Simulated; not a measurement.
# CHGaN (quartet): PBE, r2SCAN, PBE0, B3LYP, BHLYP over vertical spin and charge gaps and displaced geometries, cc-pVDZ, part 2 of 3

Gaussian basis; cc-pVDZ, all electrons in the functionals. The steps go on from the part before.

### 17 PBE0, charge 0, doublet

The input, in.yaml:

```yaml
crystal:
  periodic: [false, false, false]
  atoms:
    - {symbol: C, position_ang: [-0.000013, -0.230756, 0.823313]}
    - {symbol: N, position_ang: [0.000044, -0.079578, -0.372411]}
    - {symbol: Ga, position_ang: [0.000002, -0.100506, -2.152825]}
    - {symbol: H, position_ang: [-0.000033, 0.410841, 1.701924]}
basis:
  gaussian: {orbitals: cc-pVDZ}
magnetization: {spin_polarized: true, initial_magnetization: 1}
hamiltonian: {xc: {name: PBE0}}
output: {forces: true, orbitals: {seedname: orbitals}}
```

Run with:

```
> dft run in.yaml --threads 1 --pin off --events-out ev --progress --plain --max-ram 2393MiB
```

What it wrote:

```text
Functional definition: PBE0
  name "PBE0"
  cite "Adamo & Barone, J. Chem. Phys. 110, 6158 (1999) doi:10.1063/1.478522"
  cite "Perdew, Burke & Ernzerhof, Phys. Rev. Lett. 77, 3865 (1996) doi:10.1103/PhysRevLett.77.3865"
  parent pbe
  parameter a = 0.25
  parameter kappa = 0.804
  parameter beta = 0.06672455060314922
  exchange = (1 - a)*pbe_x(kappa = kappa, mu = beta*pi^2/3) + a*exact_x
  correlation = pbe_c(beta = beta)
637 factors; integrals over basis functions are off by at most 1.2e-3 eV
mean field evaluation 1: about -54904.1191 eV, gradient 3.0e1 eV
mean field evaluation 2: about -54893.2628 eV, gradient 5.4e1 eV
mean field evaluation 4: about -54908.2467 eV, gradient 4.8e0 eV
mean field evaluation 8: about -54908.4535 eV, gradient 1.5e-1 eV
mean field evaluation 16: about -54908.4539 eV, gradient 3.6e-4 eV
mean field -54908.45391978 eV, -2017.8484632650 hartree, gradient 2.0e-5 eV, S^2 0.755290; 2 other end points of the search recorded, 0 dependent functions left out
the calculation of the forces begins
reference -54908.45394268 eV, -2017.8484641065 hartree; 23, 22 occupied and 37, 38 virtual orbitals, 637 factors
Total energy: -54908.45394268 eV, -2017.8484641065 hartree
Atom 0 at    -0.000013    -0.230756     0.823313 Å, force    -0.000037    -1.001864     0.557206 eV/Å
Atom 1 at     0.000044    -0.079578    -0.372411 Å, force     0.000095     0.373606     2.199927 eV/Å
Atom 2 at     0.000002    -0.100506    -2.152825 Å, force    -0.000061    -0.013982    -3.120289 eV/Å
Atom 3 at    -0.000033     0.410841     1.701924 Å, force     0.000003     0.642240     0.363155 eV/Å
Dipole moment:    -0.000002     0.124778     0.291585 e Å
```

Run time: 3.2 s. Hardware: 1 thread of AMD EPYC 7B13, shared host.

From the report: ⟨S²⟩ of the determinant 0.755 (pure doublet: 0.75).

From charge 0, quartet: -2.657 eV.

### 18 PBE0, charge 0, sextet

Changes to in.yaml since step 17:

```diff
@@ -9,3 +9,3 @@
   gaussian: {orbitals: cc-pVDZ}
-magnetization: {spin_polarized: true, initial_magnetization: 1}
+magnetization: {spin_polarized: true, initial_magnetization: 5}
 hamiltonian: {xc: {name: PBE0}}
```

Launched as before.

What it wrote:

```text
Functional definition: PBE0
  name "PBE0"
  cite "Adamo & Barone, J. Chem. Phys. 110, 6158 (1999) doi:10.1063/1.478522"
  cite "Perdew, Burke & Ernzerhof, Phys. Rev. Lett. 77, 3865 (1996) doi:10.1103/PhysRevLett.77.3865"
  parent pbe
  parameter a = 0.25
  parameter kappa = 0.804
  parameter beta = 0.06672455060314922
  exchange = (1 - a)*pbe_x(kappa = kappa, mu = beta*pi^2/3) + a*exact_x
  correlation = pbe_c(beta = beta)
637 factors; integrals over basis functions are off by at most 1.2e-3 eV
mean field evaluation 1: about -54896.1751 eV, gradient 2.4e1 eV
mean field evaluation 2: about -54889.1005 eV, gradient 4.1e1 eV
mean field evaluation 4: about -54899.9407 eV, gradient 1.4e0 eV
mean field evaluation 8: about -54900.0680 eV, gradient 9.8e-2 eV
mean field evaluation 16: about -54900.0680 eV, gradient 1.4e-4 eV
mean field evaluation 32: about -54899.9904 eV, gradient 7.7e-1 eV
mean field -54900.06804132 eV, -2017.5402879160 hartree, gradient 3.1e-6 eV, S^2 8.759476; 4 other end points of the search recorded, 0 dependent functions left out
the calculation of the forces begins
reference -54900.06806542 eV, -2017.5402888014 hartree; 25, 20 occupied and 35, 40 virtual orbitals, 637 factors
Total energy: -54900.06806542 eV, -2017.5402888014 hartree
Atom 0 at    -0.000013    -0.230756     0.823313 Å, force    -0.000461    -3.033508    10.814734 eV/Å
Atom 1 at     0.000044    -0.079578    -0.372411 Å, force     0.000431     1.842116    -7.937923 eV/Å
Atom 2 at     0.000002    -0.100506    -2.152825 Å, force     0.000001     0.121755    -2.778084 eV/Å
Atom 3 at    -0.000033     0.410841     1.701924 Å, force     0.000029     1.069637    -0.098726 eV/Å
Dipole moment:    -0.000014     0.091589     0.328627 e Å
```

Run time: 4.9 s. Hardware: 1 thread of AMD EPYC 7B13, shared host.

From the report: ⟨S²⟩ of the determinant 8.759 (pure sextet: 8.75).

From charge 0, quartet: +5.729 eV.

### 19 PBE0, charge 1, triplet

Changes to in.yaml since step 18:

```diff
@@ -9,4 +9,5 @@
   gaussian: {orbitals: cc-pVDZ}
-magnetization: {spin_polarized: true, initial_magnetization: 5}
+total_charge: 1
+magnetization: {spin_polarized: true, initial_magnetization: 2}
 hamiltonian: {xc: {name: PBE0}}
-output: {forces: true, orbitals: {seedname: orbitals}}
+output: {orbitals: {seedname: orbitals}}
```

Same command.

What it wrote, shortened:

```text
Functional definition: PBE0
  name "PBE0"
  cite "Adamo & Barone, J. Chem. Phys. 110, 6158 (1999) doi:10.1063/1.478522"
  cite "Perdew, Burke & Ernzerhof, Phys. Rev. Lett. 77, 3865 (1996) doi:10.1103/PhysRevLett.77.3865"
  parent pbe
[...]
637 factors; integrals over basis functions are off by at most 1.2e-3 eV
[...]
mean field -54899.44032090 eV, -2017.5172196160 hartree, gradient 1.7e-5 eV, S^2 2.014311; 2 other end points of the search recorded, 0 dependent functions left out
reference -54899.44034752 eV, -2017.5172205941 hartree; 23, 21 occupied and 37, 39 virtual orbitals, 637 factors
Total energy: -54899.44034752 eV, -2017.5172205941 hartree
```

Wall time 2.8 s (1 thread of AMD EPYC 7B13, shared host).

From the report: ⟨S²⟩ of the determinant 2.014 (pure triplet: 2.00).

From charge 0, quartet: +6.356 eV.

### 20 PBE0, charge 1, quintet

Changes to in.yaml since step 19:

```diff
@@ -10,3 +10,3 @@
 total_charge: 1
-magnetization: {spin_polarized: true, initial_magnetization: 2}
+magnetization: {spin_polarized: true, initial_magnetization: 4}
 hamiltonian: {xc: {name: PBE0}}
```

The command is unchanged.

What it wrote, shortened:

```text
Functional definition: PBE0
  name "PBE0"
  cite "Adamo & Barone, J. Chem. Phys. 110, 6158 (1999) doi:10.1063/1.478522"
  cite "Perdew, Burke & Ernzerhof, Phys. Rev. Lett. 77, 3865 (1996) doi:10.1103/PhysRevLett.77.3865"
  parent pbe
[...]
637 factors; integrals over basis functions are off by at most 1.2e-3 eV
[...]
mean field -54894.46123311 eV, -2017.3342415146 hartree, gradient 9.7e-6 eV, S^2 6.011823; 4 other end points of the search recorded, 0 dependent functions left out
reference -54894.46125972 eV, -2017.3342424926 hartree; 24, 20 occupied and 36, 40 virtual orbitals, 637 factors
Total energy: -54894.46125972 eV, -2017.3342424926 hartree
```

Wall time 4 s (1 thread of AMD EPYC 7B13, shared host).

From the report: ⟨S²⟩ of the determinant 6.012 (pure quintet: 6.00).

From charge 0, quartet: +11.336 eV.

### 21 PBE0, displaced geometry v1

The input, in.yaml:

```yaml
crystal:
  periodic: [false, false, false]
  atoms:
    - {symbol: C, position_ang: [0.002324, -0.232601, 0.845534]}
    - {symbol: N, position_ang: [0.001548, -0.097565, -0.361344]}
    - {symbol: Ga, position_ang: [0.049470, -0.059183, -2.184371]}
    - {symbol: H, position_ang: [-0.053342, 0.389349, 1.700181]}
basis:
  gaussian: {orbitals: cc-pVDZ}
magnetization: {spin_polarized: true, initial_magnetization: 3}
hamiltonian: {xc: {name: PBE0}}
output: {forces: true, orbitals: {seedname: orbitals}}
```

Same command.

What it wrote:

```text
Functional definition: PBE0
  name "PBE0"
  cite "Adamo & Barone, J. Chem. Phys. 110, 6158 (1999) doi:10.1063/1.478522"
  cite "Perdew, Burke & Ernzerhof, Phys. Rev. Lett. 77, 3865 (1996) doi:10.1103/PhysRevLett.77.3865"
  parent pbe
  parameter a = 0.25
  parameter kappa = 0.804
  parameter beta = 0.06672455060314922
  exchange = (1 - a)*pbe_x(kappa = kappa, mu = beta*pi^2/3) + a*exact_x
  correlation = pbe_c(beta = beta)
637 factors; integrals over basis functions are off by at most 1.1e-3 eV
mean field evaluation 1: about -54892.2843 eV, gradient 4.3e1 eV
mean field evaluation 2: about -54779.4285 eV, gradient 1.2e2 eV
mean field evaluation 4: about -54904.7315 eV, gradient 1.1e1 eV
mean field evaluation 8: about -54905.6669 eV, gradient 3.8e-1 eV
mean field evaluation 16: about -54905.7651 eV, gradient 3.0e-3 eV
mean field -54905.76512218 eV, -2017.7496517758 hartree, gradient 4.0e-5 eV, S^2 3.778527; 0 other end points of the search recorded, 0 dependent functions left out
the calculation of the forces begins
reference -54905.76514700 eV, -2017.7496526880 hartree; 24, 21 occupied and 36, 39 virtual orbitals, 637 factors
Total energy: -54905.76514700 eV, -2017.7496526880 hartree
Atom 0 at     0.002324    -0.232601     0.845534 Å, force     0.059070    -0.802765    -1.615406 eV/Å
Atom 1 at     0.001548    -0.097565    -0.361344 Å, force     0.052068     0.045711    -0.175026 eV/Å
Atom 2 at     0.049470    -0.059183    -2.184371 Å, force    -0.030972    -0.058568     0.603226 eV/Å
Atom 3 at    -0.053342     0.389349     1.700181 Å, force    -0.080166     0.815623     1.187205 eV/Å
Dipole moment:    -0.003341     0.132623     0.014811 e Å
```

Wall time 2.8 s (1 thread of AMD EPYC 7B13, shared host).

From the report: ⟨S²⟩ of the determinant 3.779 (pure quartet: 3.75).

From charge 0, quartet: +0.032 eV.

Orbitals, density, ELF and potential are computed afterwards from the orbital file.

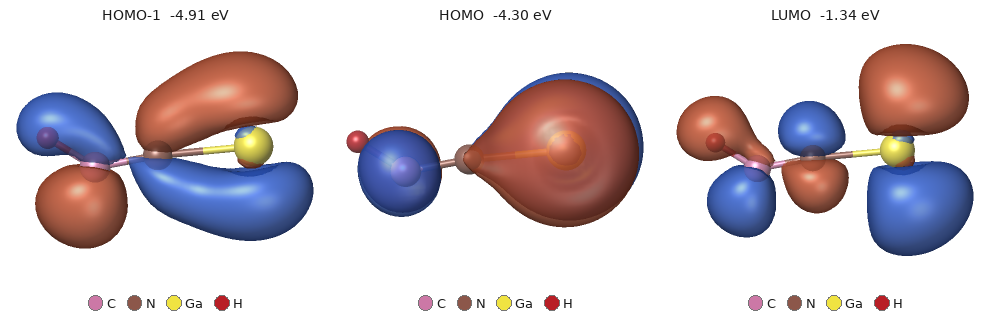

Frontier orbitals at PBE0/cc-pVDZ (alpha spin); each surface holds 70 % of the orbital's density, blue and red mark the sign.

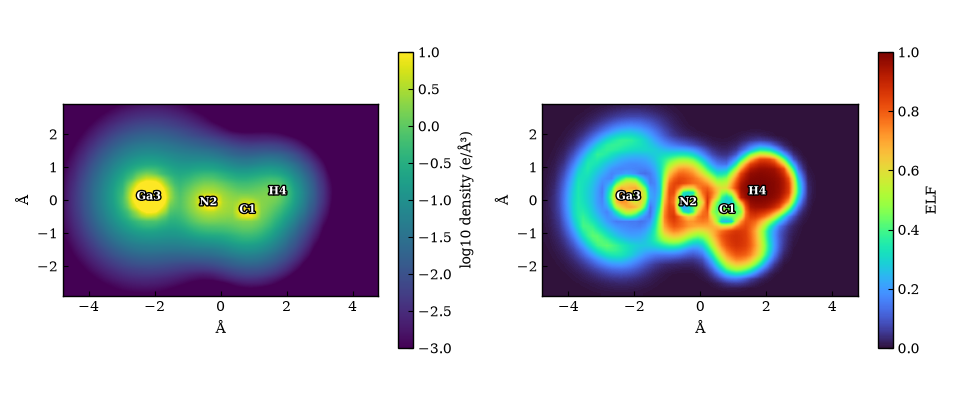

Density (left) and ELF (right) in a plane through or near 4 of the atoms.

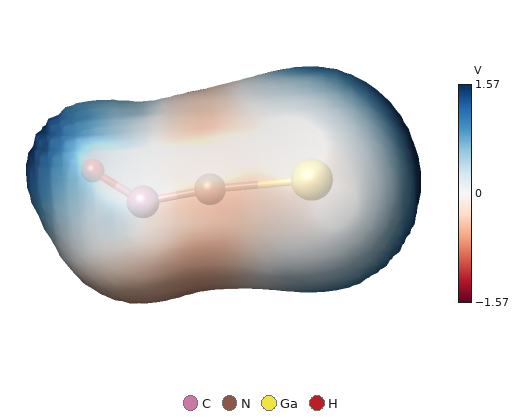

Electrostatic potential on the surface of density 0.002 e/bohr³; red is low, blue high. It runs from -0.57 V near C1 to 1.57 V near Ga3.

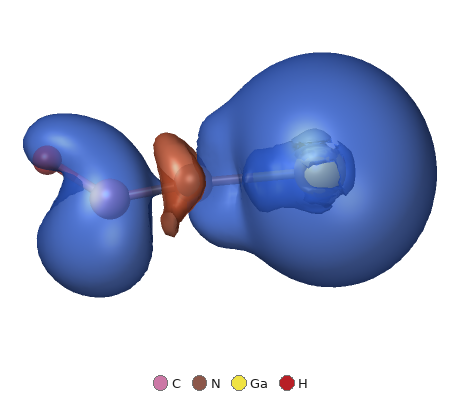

Spin density at ±0.03 e/Å³ (alpha excess blue, beta excess red).

### 22 PBE0, displaced geometry v2

The input, in.yaml:

```yaml
crystal:
  periodic: [false, false, false]
  atoms:
    - {symbol: C, position_ang: [0.064555, -0.207007, 0.814154]}
    - {symbol: N, position_ang: [-0.100262, -0.047456, -0.369976]}
    - {symbol: Ga, position_ang: [-0.023683, -0.100807, -2.158570]}
    - {symbol: H, position_ang: [0.059390, 0.355270, 1.714393]}
basis:
  gaussian: {orbitals: cc-pVDZ}
magnetization: {spin_polarized: true, initial_magnetization: 3}
hamiltonian: {xc: {name: PBE0}}
output: {orbitals: {seedname: orbitals}}
```

Same command.

What it wrote, shortened:

```text
Functional definition: PBE0
  name "PBE0"
  cite "Adamo & Barone, J. Chem. Phys. 110, 6158 (1999) doi:10.1063/1.478522"
  cite "Perdew, Burke & Ernzerhof, Phys. Rev. Lett. 77, 3865 (1996) doi:10.1103/PhysRevLett.77.3865"
  parent pbe
[...]
637 factors; integrals over basis functions are off by at most 1.1e-3 eV
[...]
mean field -54905.75456739 eV, -2017.7492638946 hartree, gradient 4.3e-5 eV, S^2 3.778438; 0 other end points of the search recorded, 0 dependent functions left out
reference -54905.75459229 eV, -2017.7492648094 hartree; 24, 21 occupied and 36, 39 virtual orbitals, 637 factors
Total energy: -54905.75459229 eV, -2017.7492648094 hartree
```

Run time: 2.4 s. Hardware: 1 thread of AMD EPYC 7B13, shared host.

From the report: ⟨S²⟩ of the determinant 3.778 (pure quartet: 3.75).

From charge 0, quartet: +0.042 eV.

### 23 B3LYP, charge 0, quartet

The input, in.yaml:

```yaml
crystal:
  periodic: [false, false, false]
  atoms:
    - {symbol: C, position_ang: [-0.000013, -0.230756, 0.823313]}
    - {symbol: N, position_ang: [0.000044, -0.079578, -0.372411]}
    - {symbol: Ga, position_ang: [0.000002, -0.100506, -2.152825]}
    - {symbol: H, position_ang: [-0.000033, 0.410841, 1.701924]}
basis:
  gaussian: {orbitals: cc-pVDZ}
magnetization: {spin_polarized: true, initial_magnetization: 3}
hamiltonian: {xc: {name: B3LYP}}
```

The command is unchanged.

What it wrote, shortened:

```text
Functional definition: B3LYP
  name "B3LYP"
  cite "Stephens, Devlin, Chabalowski & Frisch, J. Phys. Chem. 98, 11623 (1994) doi:10.1021/j100096a001"
  cite "Becke, Phys. Rev. A 38, 3098 (1988) doi:10.1103/PhysRevA.38.3098"
  cite "Lee, Yang & Parr, Phys. Rev. B 37, 785 (1988) doi:10.1103/PhysRevB.37.785"
  cite "Vosko, Wilk & Nusair, Can. J. Phys. 58, 1200 (1980) doi:10.1139/p80-159"
[...]
637 factors; integrals over basis functions are off by at most 1.2e-3 eV
[...]
mean field -54916.90369168 eV, -2018.1589866550 hartree, gradient 2.3e-5 eV, S^2 3.767753; 0 other end points of the search recorded, 0 dependent functions left out
reference -54916.90388177 eV, -2018.1589936407 hartree; 24, 21 occupied and 36, 39 virtual orbitals, 637 factors
Total energy: -54916.90388177 eV, -2018.1589936407 hartree
```

Run time: 2.2 s. Hardware: 1 thread of AMD EPYC 7B13, shared host.

From the report: ⟨S²⟩ of the determinant 3.768 (pure quartet: 3.75).

### 24 B3LYP, charge 0, doublet

Changes to in.yaml since step 23:

```diff
@@ -9,3 +9,3 @@
   gaussian: {orbitals: cc-pVDZ}
-magnetization: {spin_polarized: true, initial_magnetization: 3}
+magnetization: {spin_polarized: true, initial_magnetization: 1}
 hamiltonian: {xc: {name: B3LYP}}
```

Launched as before.

What it wrote, shortened:

```text
Functional definition: B3LYP
  name "B3LYP"
  cite "Stephens, Devlin, Chabalowski & Frisch, J. Phys. Chem. 98, 11623 (1994) doi:10.1021/j100096a001"
  cite "Becke, Phys. Rev. A 38, 3098 (1988) doi:10.1103/PhysRevA.38.3098"
  cite "Lee, Yang & Parr, Phys. Rev. B 37, 785 (1988) doi:10.1103/PhysRevB.37.785"
  cite "Vosko, Wilk & Nusair, Can. J. Phys. 58, 1200 (1980) doi:10.1139/p80-159"
[...]
637 factors; integrals over basis functions are off by at most 1.2e-3 eV
[...]
mean field -54919.87004029 eV, -2018.2679979556 hartree, gradient 2.1e-5 eV, S^2 0.753715; 2 other end points of the search recorded, 0 dependent functions left out
reference -54919.87022497 eV, -2018.2680047427 hartree; 23, 22 occupied and 37, 38 virtual orbitals, 637 factors
Total energy: -54919.87022497 eV, -2018.2680047427 hartree
```

Run time: 2.5 s. Hardware: 1 thread of AMD EPYC 7B13, shared host.

From the report: ⟨S²⟩ of the determinant 0.754 (pure doublet: 0.75).

From charge 0, quartet: -2.966 eV.

### 25 B3LYP, charge 0, sextet

Changes to in.yaml since step 24:

```diff
@@ -9,3 +9,3 @@
   gaussian: {orbitals: cc-pVDZ}
-magnetization: {spin_polarized: true, initial_magnetization: 1}
+magnetization: {spin_polarized: true, initial_magnetization: 5}
 hamiltonian: {xc: {name: B3LYP}}
```

Launched as before.

What it wrote, shortened:

```text
Functional definition: B3LYP
  name "B3LYP"
  cite "Stephens, Devlin, Chabalowski & Frisch, J. Phys. Chem. 98, 11623 (1994) doi:10.1021/j100096a001"
  cite "Becke, Phys. Rev. A 38, 3098 (1988) doi:10.1103/PhysRevA.38.3098"
  cite "Lee, Yang & Parr, Phys. Rev. B 37, 785 (1988) doi:10.1103/PhysRevB.37.785"
  cite "Vosko, Wilk & Nusair, Can. J. Phys. 58, 1200 (1980) doi:10.1139/p80-159"
[...]
637 factors; integrals over basis functions are off by at most 1.2e-3 eV
[...]
mean field -54910.96816533 eV, -2017.9408600850 hartree, gradient 9.1e-6 eV, S^2 8.756423; 4 other end points of the search recorded, 0 dependent functions left out
reference -54910.96834990 eV, -2017.9408668676 hartree; 25, 20 occupied and 35, 40 virtual orbitals, 637 factors
Total energy: -54910.96834990 eV, -2017.9408668676 hartree
```

Run time: 4.1 s. Hardware: 1 thread of AMD EPYC 7B13, shared host.

From the report: ⟨S²⟩ of the determinant 8.756 (pure sextet: 8.75).

From charge 0, quartet: +5.936 eV.

### 26 B3LYP, charge 1, triplet

Changes to in.yaml since step 25:

```diff
@@ -9,3 +9,4 @@
   gaussian: {orbitals: cc-pVDZ}
-magnetization: {spin_polarized: true, initial_magnetization: 5}
+total_charge: 1
+magnetization: {spin_polarized: true, initial_magnetization: 2}
 hamiltonian: {xc: {name: B3LYP}}
```

Launched as before.

What it wrote, shortened:

```text
Functional definition: B3LYP
  name "B3LYP"
  cite "Stephens, Devlin, Chabalowski & Frisch, J. Phys. Chem. 98, 11623 (1994) doi:10.1021/j100096a001"
  cite "Becke, Phys. Rev. A 38, 3098 (1988) doi:10.1103/PhysRevA.38.3098"
  cite "Lee, Yang & Parr, Phys. Rev. B 37, 785 (1988) doi:10.1103/PhysRevB.37.785"
  cite "Vosko, Wilk & Nusair, Can. J. Phys. 58, 1200 (1980) doi:10.1139/p80-159"
[...]
637 factors; integrals over basis functions are off by at most 1.2e-3 eV
[...]
mean field -54910.62148833 eV, -2017.9281199402 hartree, gradient 2.0e-5 eV, S^2 2.009133; 2 other end points of the search recorded, 0 dependent functions left out
reference -54910.62168843 eV, -2017.9281272937 hartree; 23, 21 occupied and 37, 39 virtual orbitals, 637 factors
Total energy: -54910.62168843 eV, -2017.9281272937 hartree
```

It took 2.6 s on 1 thread of AMD EPYC 7B13, shared host.

From the report: ⟨S²⟩ of the determinant 2.009 (pure triplet: 2.00).

From charge 0, quartet: +6.282 eV.

### 27 B3LYP, charge 1, quintet

Changes to in.yaml since step 26:

```diff
@@ -10,3 +10,3 @@
 total_charge: 1
-magnetization: {spin_polarized: true, initial_magnetization: 2}
+magnetization: {spin_polarized: true, initial_magnetization: 4}
 hamiltonian: {xc: {name: B3LYP}}
```

Same command.

What it wrote, shortened:

```text
Functional definition: B3LYP
  name "B3LYP"
  cite "Stephens, Devlin, Chabalowski & Frisch, J. Phys. Chem. 98, 11623 (1994) doi:10.1021/j100096a001"
  cite "Becke, Phys. Rev. A 38, 3098 (1988) doi:10.1103/PhysRevA.38.3098"
  cite "Lee, Yang & Parr, Phys. Rev. B 37, 785 (1988) doi:10.1103/PhysRevB.37.785"
  cite "Vosko, Wilk & Nusair, Can. J. Phys. 58, 1200 (1980) doi:10.1139/p80-159"
[...]
637 factors; integrals over basis functions are off by at most 1.2e-3 eV
[...]
mean field -54905.46705513 eV, -2017.7386980139 hartree, gradient 4.7e-6 eV, S^2 6.008045; 4 other end points of the search recorded, 0 dependent functions left out
reference -54905.46725442 eV, -2017.7387053376 hartree; 24, 20 occupied and 36, 40 virtual orbitals, 637 factors
Total energy: -54905.46725442 eV, -2017.7387053376 hartree
```

It took 4.1 s on 1 thread of AMD EPYC 7B13, shared host.

From the report: ⟨S²⟩ of the determinant 6.008 (pure quintet: 6.00).

From charge 0, quartet: +11.437 eV.

### 28 B3LYP, displaced geometry v1

The input, in.yaml:

```yaml
crystal:
  periodic: [false, false, false]
  atoms:
    - {symbol: C, position_ang: [0.002324, -0.232601, 0.845534]}
    - {symbol: N, position_ang: [0.001548, -0.097565, -0.361344]}
    - {symbol: Ga, position_ang: [0.049470, -0.059183, -2.184371]}
    - {symbol: H, position_ang: [-0.053342, 0.389349, 1.700181]}
basis:
  gaussian: {orbitals: cc-pVDZ}
magnetization: {spin_polarized: true, initial_magnetization: 3}
hamiltonian: {xc: {name: B3LYP}}
```

Launched as before.

What it wrote, shortened:

```text
Functional definition: B3LYP
  name "B3LYP"
  cite "Stephens, Devlin, Chabalowski & Frisch, J. Phys. Chem. 98, 11623 (1994) doi:10.1021/j100096a001"
  cite "Becke, Phys. Rev. A 38, 3098 (1988) doi:10.1103/PhysRevA.38.3098"
  cite "Lee, Yang & Parr, Phys. Rev. B 37, 785 (1988) doi:10.1103/PhysRevB.37.785"
  cite "Vosko, Wilk & Nusair, Can. J. Phys. 58, 1200 (1980) doi:10.1139/p80-159"
[...]
637 factors; integrals over basis functions are off by at most 1.1e-3 eV
[...]
mean field -54916.88261799 eV, -2018.1582122111 hartree, gradient 4.2e-5 eV, S^2 3.768118; 0 other end points of the search recorded, 0 dependent functions left out
reference -54916.88280901 eV, -2018.1582192310 hartree; 24, 21 occupied and 36, 39 virtual orbitals, 637 factors
Total energy: -54916.88280901 eV, -2018.1582192310 hartree
```

Wall time 2.5 s (1 thread of AMD EPYC 7B13, shared host).

From the report: ⟨S²⟩ of the determinant 3.768 (pure quartet: 3.75).

From charge 0, quartet: +0.021 eV.

### 29 B3LYP, displaced geometry v2

The input, in.yaml:

```yaml
crystal:
  periodic: [false, false, false]
  atoms:
    - {symbol: C, position_ang: [0.064555, -0.207007, 0.814154]}
    - {symbol: N, position_ang: [-0.100262, -0.047456, -0.369976]}
    - {symbol: Ga, position_ang: [-0.023683, -0.100807, -2.158570]}
    - {symbol: H, position_ang: [0.059390, 0.355270, 1.714393]}
basis:
  gaussian: {orbitals: cc-pVDZ}
magnetization: {spin_polarized: true, initial_magnetization: 3}
hamiltonian: {xc: {name: B3LYP}}
```

Launched as before.

What it wrote, shortened:

```text
Functional definition: B3LYP
  name "B3LYP"
  cite "Stephens, Devlin, Chabalowski & Frisch, J. Phys. Chem. 98, 11623 (1994) doi:10.1021/j100096a001"
  cite "Becke, Phys. Rev. A 38, 3098 (1988) doi:10.1103/PhysRevA.38.3098"
  cite "Lee, Yang & Parr, Phys. Rev. B 37, 785 (1988) doi:10.1103/PhysRevB.37.785"
  cite "Vosko, Wilk & Nusair, Can. J. Phys. 58, 1200 (1980) doi:10.1139/p80-159"
[...]
637 factors; integrals over basis functions are off by at most 1.1e-3 eV
[...]
mean field -54916.86184502 eV, -2018.1574488186 hartree, gradient 2.8e-5 eV, S^2 3.768185; 0 other end points of the search recorded, 0 dependent functions left out
reference -54916.86203557 eV, -2018.1574558212 hartree; 24, 21 occupied and 36, 39 virtual orbitals, 637 factors
Total energy: -54916.86203557 eV, -2018.1574558212 hartree
```

Wall time 2.2 s (1 thread of AMD EPYC 7B13, shared host).

From the report: ⟨S²⟩ of the determinant 3.768 (pure quartet: 3.75).

From charge 0, quartet: +0.042 eV.

### 30 BHLYP, charge 0, quartet

The input, in.yaml:

```yaml
crystal:
  periodic: [false, false, false]
  atoms:
    - {symbol: C, position_ang: [-0.000013, -0.230756, 0.823313]}
    - {symbol: N, position_ang: [0.000044, -0.079578, -0.372411]}
    - {symbol: Ga, position_ang: [0.000002, -0.100506, -2.152825]}
    - {symbol: H, position_ang: [-0.000033, 0.410841, 1.701924]}
basis:
  gaussian: {orbitals: cc-pVDZ}
magnetization: {spin_polarized: true, initial_magnetization: 3}
hamiltonian: {xc: {name: BHLYP}}
```

The command is unchanged.

What it wrote, shortened:

```text
Functional definition: BHLYP
  name "BHLYP"
  cite "Becke, J. Chem. Phys. 98, 1372 (1993) doi:10.1063/1.464304"
  cite "Becke, Phys. Rev. A 38, 3098 (1988) doi:10.1103/PhysRevA.38.3098"
  cite "Lee, Yang & Parr, Phys. Rev. B 37, 785 (1988) doi:10.1103/PhysRevB.37.785"
[...]
637 factors; integrals over basis functions are off by at most 1.2e-3 eV
[...]
mean field -54913.28368441 eV, -2018.0259538414 hartree, gradient 4.2e-5 eV, S^2 3.784478; 2 other end points of the search recorded, 0 dependent functions left out
reference -54913.28381328 eV, -2018.0259585773 hartree; 24, 21 occupied and 36, 39 virtual orbitals, 637 factors
Total energy: -54913.28381328 eV, -2018.0259585773 hartree
```

Wall time 2.9 s (1 thread of AMD EPYC 7B13, shared host).

From the report: ⟨S²⟩ of the determinant 3.784 (pure quartet: 3.75).

(Continued in part 3 of 3.)
